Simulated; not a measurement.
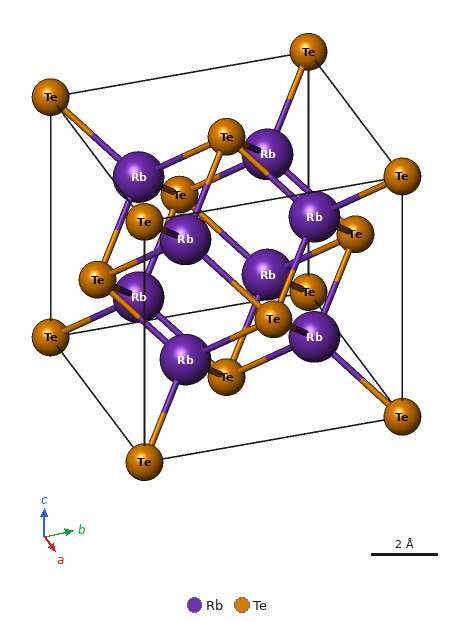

*The structure as given in the input (ball-and-stick view of the cell 4 times as large as that of the calculation, set on its symmetry axes, seen at an oblique angle). An atom can appear more than once, as a periodic image.*

**Rb$_{2}$Te: elastic-constant calculation (part 1 of 2)**

System: Rb$_{2}$Te (Fm-3m, 3 atoms in the cell).
Method: DFT, PBEsol, all-electron LAPW, no spin polarisation.

The structure derives from a Materials Project entry.

**Input file**
```yaml
crystal:
  lattice:
    - [0.0, 4.21290309169, 4.21290309169]
    - [4.21290309169, 0.0, 4.21290309169]
    - [4.21290309169, 4.21290309169, 0.0]
  atoms:
    - { symbol: Rb, position: [0.25, 0.25, 0.25] }
    - { symbol: Rb, position: [0.75, 0.75, 0.75] }
    - { symbol: Te, position: [0.0, 0.0, 0.0] }
kpoints:
  mp_grid: { grid: [4, 4, 4] }
scf:
  occupations: { method: methfessel_paxton, width: 0.001 }
  n_extra_bands: 16
hamiltonian:
  xc: pbesol
  pseudopotentials: { kind: all_electron, lapw: { basis_error: 0.0005 } }
elastic:
  mode: clamped_ion
  stencil: two_point
  amplitude: 0.005
basis:
  xc_grid: 1
```

Run on 2 threads of Arm Neoverse V2, 24 GiB of memory available, shared host.

Run as:
```bash
dft run input.yaml --threads 2 --pin off --max-ram 5120MiB --backend cpu --events-out ev --progress --plain --runs-dir out
```

**Output**
```
LAPW: plane waves up to 5.841 Å⁻¹, error target 5.0e-4 eV per atom; small_component_spin mean_spin; Rb in spheres of 1.727 Å, 25 of its electrons in bands, Dirac shells []; Te in spheres of 1.812 Å, 24 of its electrons in bands, Dirac shells [] (how accurate: hamiltonian.pseudopotentials.lapw.basis_error, Limitations)
scf.n_extra_bands = 16 over 37 filled bands (N_el = 74.0): the run solves 53 bands
Engine: dft, aarch64-unknown-linux-gnu
Pseudopotentials: kind: all_electron
Pseudopotential: Rb, LAPW, valence charge 25, lapw/all_electron/scalar/gaussian/Rb, Koelling and Harmon's equation, gaussian nucleus
Pseudopotential: Te, LAPW, valence charge 24, lapw/all_electron/scalar/gaussian/Te, Koelling and Harmon's equation, gaussian nucleus
Functional definition: PBEsol
  exchange = pbesol_x
  correlation = pbesol_c
Crystal: 3 atoms, lattice volume = 149.546 Å³
Basis set: ecut = 130.00178998501246 eV, 531 PW (Γ), exchange–correlation at level 1
Bands: 53, of which v1, the nominal top of the filled ones, is band 37 counted from 1 (36 counted from 0)
Symmetry: 48 space group operations
Space group: Fm-3m (ITA 225), of the structure as read, at distance tolerance 5.3e-5 Å
k-points: 8 of 64
Non-local potential: Rb, projectors of the file, none
Non-local potential: Te, projectors of the file, none
Initial density: superposition of atomic densities (chi_scale 0.1, normalization cell, long waves kept (reshape's long-wave potential 0.00 eV rms))
Initial wavefunctions: plane waves of lowest kinetic energy (no species holds an atomic orbital)
Functional: x = pbesol(κ = 0.804, μ = 0.12345679012345678), c = pbesol(β = 0.046)
iter 1 solved again at ethr=2.55e-3 eV; its pass at ethr=1.00e-1 eV (dr2=1.89e0 eV) is discarded
SCF iter   1: F=—  HF=-346954.184067 eV  |F-HF|=—  |Δ(HF+E_count)|=         —  Δρ=1.67e-2  dr2=1.89e0  ethr=2.55e-3  ⟨swp⟩=2.0  Hψ=2608  notcnv=0
preconditioner: auto → Resta (q_TF=auto, 2.426 Å⁻¹)  ε∞=1.9  [insulator: Δε(μ)=2.824 eV  Ē_g=14.574 eV  σ=0.001 eV  W_gap=1.00  n_scr=26 (ndim 8)  ℏωp=13.6 eV  f_vac=0.272  D(μ)=0.00/eV (n_scr^D=0)  ε∞_Penn≈1.9]
SCF iter   2: F=—  HF=-346953.458553 eV  |F-HF|=—  |Δ(HF+E_count)|=   7.26e-1  S|Δr|=    0.00e0  Δρ=6.18e-3  dr2=2.71e-1  ethr=2.55e-3  ⟨swp⟩=3.0  Hψ=1270  notcnv=0
SCF iter   3: F=—  HF=-346953.433352 eV  |F-HF|=—  |Δ(HF+E_count)|=   2.52e-2  S|Δr|=    0.00e0  Δρ=3.24e-3  dr2=7.52e-2  ethr=3.66e-4  ⟨swp⟩=2.1  Hψ=1303  notcnv=0
iter 4 solved again at ethr=1.99e-6 eV; its pass at ethr=1.02e-4 eV (dr2=1.48e-3 eV) is discarded
SCF iter   4: F=—  HF=-346953.442790 eV  |F-HF|=—  |Δ(HF+E_count)|=         —  Δρ=7.19e-4  dr2=1.48e-3  ethr=1.99e-6  ⟨swp⟩=2.4  Hψ=2272  notcnv=0
the basis was enlarged: its passes take 349.7 KiB over the memory plan, 2 of 2 planned eigensolver slots
SCF iter   5: F=—  HF=-346953.443694 eV  |F-HF|=—  |Δ(HF+E_count)|=   9.04e-4  S|Δr|=    0.00e0  Δρ=2.30e-4  dr2=2.26e-4  ethr=1.99e-6  ⟨swp⟩=4.0  Hψ=1493  notcnv=0
SCF iter   6: F=—  HF=-346953.444455 eV  |F-HF|=—  |Δ(HF+E_count)|=   7.61e-4  S|Δr|=    0.00e0  Δρ=6.23e-5  dr2=2.22e-5  ethr=3.05e-7  ⟨swp⟩=4.1  Hψ=1499  notcnv=0
SCF iter   7: F=—  HF=-346953.444557 eV  |F-HF|=—  |Δ(HF+E_count)|=   1.02e-4  S|Δr|=    0.00e0  Δρ=2.37e-5  dr2=3.09e-6  ethr=3.00e-8  ⟨swp⟩=3.9  Hψ=1474  notcnv=0
SCF iter   8: F=—  HF=-346953.444563 eV  |F-HF|=—  |Δ(HF+E_count)|=   5.89e-6  S|Δr|=    0.00e0  Δρ=7.19e-6  dr2=1.57e-7  ethr=4.17e-9  ⟨swp⟩=3.0  Hψ=1394  notcnv=0
SCF iter   9: F=—  HF=-346953.444564 eV  |F-HF|=—  |Δ(HF+E_count)|=   8.65e-7  S|Δr|=    0.00e0  Δρ=2.03e-6  dr2=8.07e-9  ethr=2.13e-10  ⟨swp⟩=3.0  Hψ=1321  notcnv=0
SCF iter  10: F=—  HF=-346953.444564 eV  |F-HF|=—  |Δ(HF+E_count)|=   8.14e-8  S|Δr|=    0.00e0  Δρ=2.77e-7  dr2=1.58e-10  ethr=1.09e-11  ⟨swp⟩=3.2  Hψ=1282  notcnv=0
SCF iter  11: F=—  HF=-346953.444564 eV  |F-HF|=—  |Δ(HF+E_count)|=   1.16e-9  S|Δr|=    0.00e0  Δρ=7.23e-8  dr2=1.15e-11  ethr=7.20e-12 (applied; sched 1.00e-12)  ⟨swp⟩=2.9  Hψ=1194  notcnv=0
SCF iter  12: F=—  HF=-346953.444564 eV  |F-HF|=—  |Δ(HF+E_count)|=  1.16e-10  S|Δr|=    0.00e0  Δρ=1.69e-8  dr2=1.07e-12  ethr=7.06e-12 (applied; sched 1.00e-12)  ⟨swp⟩=2.0  Hψ=1184  notcnv=0
SCF iter  13: F=—  HF=-346953.444564 eV  |F-HF|=—  |Δ(HF+E_count)|=  1.16e-10  S|Δr|=    0.00e0  Δρ=4.89e-9  dr2=4.38e-14  ethr=7.06e-12 (applied; sched 1.00e-12)  ⟨swp⟩=2.0  Hψ=1184  notcnv=0
SCF iter  14: F=-346953.444564 eV  HF=-346953.444564 eV  |F-HF|=1.16e-10  |Δ(HF+E_count)|=    0.00e0  S|Δr|=    0.00e0  Δρ=1.39e-9  dr2=4.18e-15  ethr=7.06e-12 (applied; sched 1.00e-12)  ⟨swp⟩=2.0  Hψ=1184  notcnv=0
SCF 1 converged in 14 iterations: F = -346953.444564 eV  dr2 = 4.18e-15
Crystal: 3 atoms, lattice volume = 148.798 Å³
Basis set: ecut = 130.43694292713363 eV, 531 PW (Γ), exchange–correlation at level 1
Symmetry: 16 space group operations
k-points: 13 of 64
Initial density: handed on by an earlier stage of this run
Initial wavefunctions: plane waves of lowest kinetic energy (no species holds an atomic orbital; no wavefunctions were taken with the density)
iter 1 solved again at ethr=2.73e-8 eV; its pass at ethr=1.00e-1 eV (dr2=2.02e-5 eV) is discarded
SCF iter   1: F=—  HF=-346953.444171 eV  |F-HF|=—  |Δ(HF+E_count)|=         —  Δρ=6.47e-5  dr2=2.07e-5  ethr=2.73e-8  ⟨swp⟩=5.9  Hψ=5784  notcnv=0
preconditioner: auto → Resta (q_TF=auto, 2.428 Å⁻¹)  ε∞=1.9  [insulator: Δε(μ)=1.905 eV  Ē_g=14.507 eV  σ=0.001 eV  W_gap=1.00  n_scr=26 (ndim 8)  ℏωp=13.6 eV  f_vac=0.344  D(μ)=0.00/eV (n_scr^D=0)  ε∞_Penn≈1.9]
SCF iter   2: F=—  HF=-346953.444164 eV  |F-HF|=—  |Δ(HF+E_count)|=   7.21e-6  S|Δr|=    0.00e0  Δρ=3.56e-5  dr2=5.79e-6  ethr=2.73e-8  ⟨swp⟩=2.0  Hψ=2098  notcnv=0
SCF iter   3: F=—  HF=-346953.444167 eV  |F-HF|=—  |Δ(HF+E_count)|=   3.56e-6  S|Δr|=    0.00e0  Δρ=1.89e-5  dr2=1.58e-6  ethr=7.82e-9  ⟨swp⟩=3.0  Hψ=2113  notcnv=0
iter 4 solved again at ethr=7.32e-11 eV; its pass at ethr=2.13e-9 eV (dr2=5.41e-8 eV) is discarded
SCF iter   4: F=—  HF=-346953.444169 eV  |F-HF|=—  |Δ(HF+E_count)|=   1.82e-6  S|Δr|=    0.00e0  Δρ=3.75e-6  dr2=5.42e-8  ethr=7.32e-11  ⟨swp⟩=2.0  Hψ=3458  notcnv=0
SCF iter   5: F=—  HF=-346953.444169 eV  |F-HF|=—  |Δ(HF+E_count)|=   8.82e-8  S|Δr|=    0.00e0  Δρ=1.25e-6  dr2=5.26e-9  ethr=7.32e-11  ⟨swp⟩=3.0  Hψ=1970  notcnv=0
SCF iter   6: F=—  HF=-346953.444169 eV  |F-HF|=—  |Δ(HF+E_count)|=   1.92e-8  S|Δr|=    0.00e0  Δρ=2.74e-7  dr2=3.00e-10  ethr=7.53e-12 (applied; sched 7.11e-12)  ⟨swp⟩=3.0  Hψ=2019  notcnv=0
SCF iter   7: F=—  HF=-346953.444169 eV  |F-HF|=—  |Δ(HF+E_count)|=    0.00e0  S|Δr|=    0.00e0  Δρ=6.00e-8  dr2=1.78e-11  ethr=7.20e-12 (applied; sched 1.00e-12)  ⟨swp⟩=3.0  Hψ=1952  notcnv=0
SCF iter   8: F=—  HF=-346953.444169 eV  |F-HF|=—  |Δ(HF+E_count)|=   1.05e-9  S|Δr|=    0.00e0  Δρ=2.78e-8  dr2=4.02e-12  ethr=7.05e-12 (applied; sched 1.00e-12)  ⟨swp⟩=2.0  Hψ=1924  notcnv=0
SCF iter   9: F=—  HF=-346953.444169 eV  |F-HF|=—  |Δ(HF+E_count)|=  5.82e-10  S|Δr|=    0.00e0  Δρ=1.12e-8  dr2=6.20e-13  ethr=7.05e-12 (applied; sched 1.00e-12)  ⟨swp⟩=2.0  Hψ=1924  notcnv=0
SCF iter  10: F=-346953.444169 eV  HF=-346953.444169 eV  |F-HF|=1.16e-10  |Δ(HF+E_count)|=  4.07e-10  S|Δr|=    0.00e0  Δρ=2.28e-9  dr2=1.49e-14  ethr=7.05e-12 (applied; sched 1.00e-12)  ⟨swp⟩=2.0  Hψ=1924  notcnv=0
SCF 2 converged in 10 iterations: F = -346953.444169 eV  dr2 = 1.49e-14
Crystal: 3 atoms, lattice volume = 150.294 Å³
Basis set: ecut = 129.57024827728654 eV, 531 PW (Γ), exchange–correlation at level 1
iter 1 solved again at ethr=3.25e-8 eV; its pass at ethr=1.00e-1 eV (dr2=2.40e-5 eV) is discarded
SCF iter   1: F=—  HF=-346953.444465 eV  |F-HF|=—  |Δ(HF+E_count)|=         —  Δρ=6.44e-5  dr2=2.12e-5  ethr=3.25e-8  ⟨swp⟩=5.9  Hψ=5720  notcnv=0
preconditioner: auto → Resta (q_TF=auto, 2.424 Å⁻¹)  ε∞=1.9  [insulator: Δε(μ)=1.897 eV  Ē_g=14.482 eV  σ=0.001 eV  W_gap=1.00  n_scr=26 (ndim 8)  ℏωp=13.5 eV  f_vac=0.347  D(μ)=0.00/eV (n_scr^D=0)  ε∞_Penn≈1.9]
SCF iter   2: F=—  HF=-346953.444458 eV  |F-HF|=—  |Δ(HF+E_count)|=   7.30e-6  S|Δr|=    0.00e0  Δρ=3.53e-5  dr2=5.87e-6  ethr=2.86e-8  ⟨swp⟩=2.1  Hψ=2101  notcnv=0
SCF iter   3: F=—  HF=-346953.444461 eV  |F-HF|=—  |Δ(HF+E_count)|=   3.50e-6  S|Δr|=    0.00e0  Δρ=1.90e-5  dr2=1.63e-6  ethr=7.93e-9  ⟨swp⟩=3.0  Hψ=2108  notcnv=0
iter 4 solved again at ethr=7.65e-11 eV; its pass at ethr=2.21e-9 eV (dr2=5.66e-8 eV) is discarded
SCF iter   4: F=—  HF=-346953.444463 eV  |F-HF|=—  |Δ(HF+E_count)|=   1.94e-6  S|Δr|=    0.00e0  Δρ=3.78e-6  dr2=5.67e-8  ethr=7.65e-11  ⟨swp⟩=2.0  Hψ=3458  notcnv=0
SCF iter   5: F=—  HF=-346953.444463 eV  |F-HF|=—  |Δ(HF+E_count)|=   7.25e-8  S|Δr|=    0.00e0  Δρ=1.28e-6  dr2=5.68e-9  ethr=7.65e-11  ⟨swp⟩=3.0  Hψ=1969  notcnv=0
SCF iter   6: F=—  HF=-346953.444463 eV  |F-HF|=—  |Δ(HF+E_count)|=   1.94e-8  S|Δr|=    0.00e0  Δρ=2.88e-7  dr2=3.50e-10  ethr=7.67e-12  ⟨swp⟩=3.0  Hψ=2013  notcnv=0
SCF iter   7: F=—  HF=-346953.444463 eV  |F-HF|=—  |Δ(HF+E_count)|=   3.43e-9  S|Δr|=    0.00e0  Δρ=6.47e-8  dr2=2.11e-11  ethr=7.20e-12 (applied; sched 1.00e-12)  ⟨swp⟩=3.0  Hψ=1957  notcnv=0
SCF iter   8: F=—  HF=-346953.444463 eV  |F-HF|=—  |Δ(HF+E_count)|=   1.34e-9  S|Δr|=    0.00e0  Δρ=3.38e-8  dr2=5.67e-12  ethr=7.06e-12 (applied; sched 1.00e-12)  ⟨swp⟩=2.0  Hψ=1924  notcnv=0
SCF iter   9: F=—  HF=-346953.444463 eV  |F-HF|=—  |Δ(HF+E_count)|=  6.98e-10  S|Δr|=    0.00e0  Δρ=1.40e-8  dr2=1.07e-12  ethr=7.06e-12 (applied; sched 1.00e-12)  ⟨swp⟩=2.0  Hψ=1924  notcnv=0
SCF iter  10: F=-346953.444463 eV  HF=-346953.444463 eV  |F-HF|=1.16e-10  |Δ(HF+E_count)|=  3.49e-10  S|Δr|=    0.00e0  Δρ=3.13e-9  dr2=3.33e-14  ethr=7.06e-12 (applied; sched 1.00e-12)  ⟨swp⟩=2.0  Hψ=1924  notcnv=0
SCF 3 converged in 10 iterations: F = -346953.444463 eV  dr2 = 3.33e-14
Crystal: 3 atoms, lattice volume = 149.545 Å³
Basis set: ecut = 130.00233166195866 eV, 531 PW (Γ), exchange–correlation at level 1
Symmetry: 8 space group operations
k-points: 18 of 64
iter 1 solved again at ethr=1.84e-8 eV; its pass at ethr=1.00e-1 eV (dr2=1.36e-5 eV) is discarded
```

Run time: the run behind this (3 atoms in its input) took 24 s of wall time on 2 threads of Arm Neoverse V2. The machine was shared, so the time is rough. The program was a development build.
